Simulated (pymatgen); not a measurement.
# Simulated neutron powder pattern of CrAuTe₄

CrAuTe₄ is monoclinic, space group P2/m (No. 10). This is a computed pattern, not a measured one: kinematic neutron intensities for neutrons of 1.909 Å from 5° to 50°, with the atoms at rest, nuclear scattering alone. Lines under 0.5 % of the strongest are left out.

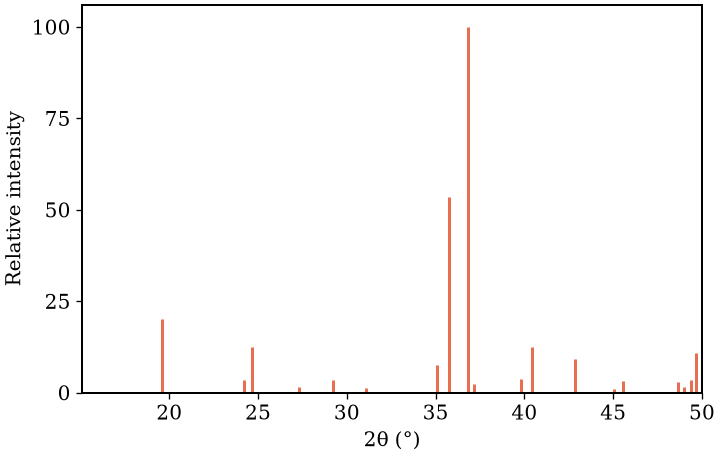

**What d belongs to the highest line, at 2θ = 36.84°?** d = λ / (2 sin θ) = 1.9090 / (2 × sin 18.420°) = 3.021 Å; the planes are (111̄).

**Where would the line at 35.74° stand with neutrons of 1.15 Å?** The spacing stays at 3.110 Å, so sin θ = 1.15 / (2 × 3.110) = 0.1849 and 2θ = 21.3°.

Cost of the run (pymatgen, neutron powder pattern, CrTe4Au): 1.3 s of wall time on 1 thread of Arm Neoverse V2, shared host.
